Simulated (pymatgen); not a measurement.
# X-ray and neutron powder patterns of BaPbO₃

BaPbO₃ (space group I4/mcm, No. 140), a = 6.038 Å and c = 8.724 Å (computed by DFT). The two patterns below are simulations from the same structure, for X-rays of 0.6887 Å and neutrons of 1.225 Å (without magnetic scattering). The axis Q = 4π sin θ/λ doesn’t depend on the wavelength, so lines of the same planes stand at the same place.

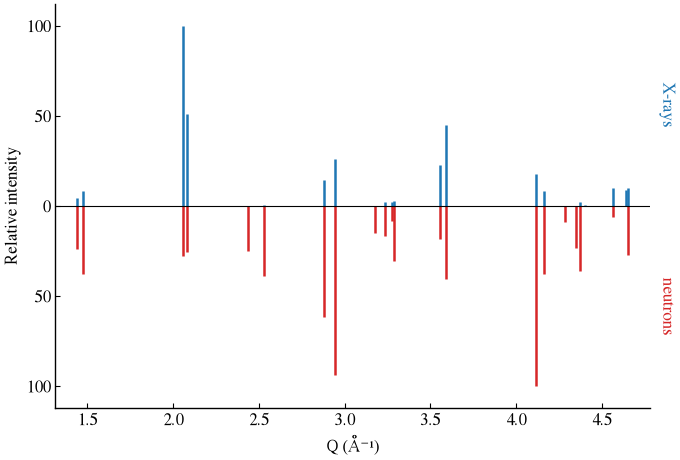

In the range that both cover, (112) (d = 3.051 Å) is the strongest line with X-rays and (224) (d = 1.526 Å) with neutrons. (224) goes from 18 % with X-rays to 100 % with neutrons. (112) goes from 100 % with X-rays to 28 % with neutrons. X-rays scatter from electrons, so Pb with 82 of them outweighs O with 8, and the atoms' scattering falls off towards high Q. Neutrons scatter from nuclei, without such a fall-off, and with scattering lengths that have nothing to do with the number of electrons: 9.4 fm for Pb, 5.1 fm for Ba and 5.8 fm for O. The X-ray pattern was computed with B factors of 0.8 to 2.2 Å², the neutron pattern with the atoms at rest. Both patterns are scaled to their strongest line in the range shown, and some weak lines are left out. The structure is taken as given: this run doesn't tell whether it is the form that the compound takes at room conditions.

Measured cost of the runs behind these results (pymatgen, BaPbO3), all on 1 thread of Intel Xeon Platinum 8259CL at 2.50GHz (Skylake/Cascade Lake), shared host:

| run | wall time |
| --- | --- |
| X-ray powder pattern | 1.8 s |
| neutron powder pattern | 1.9 s |
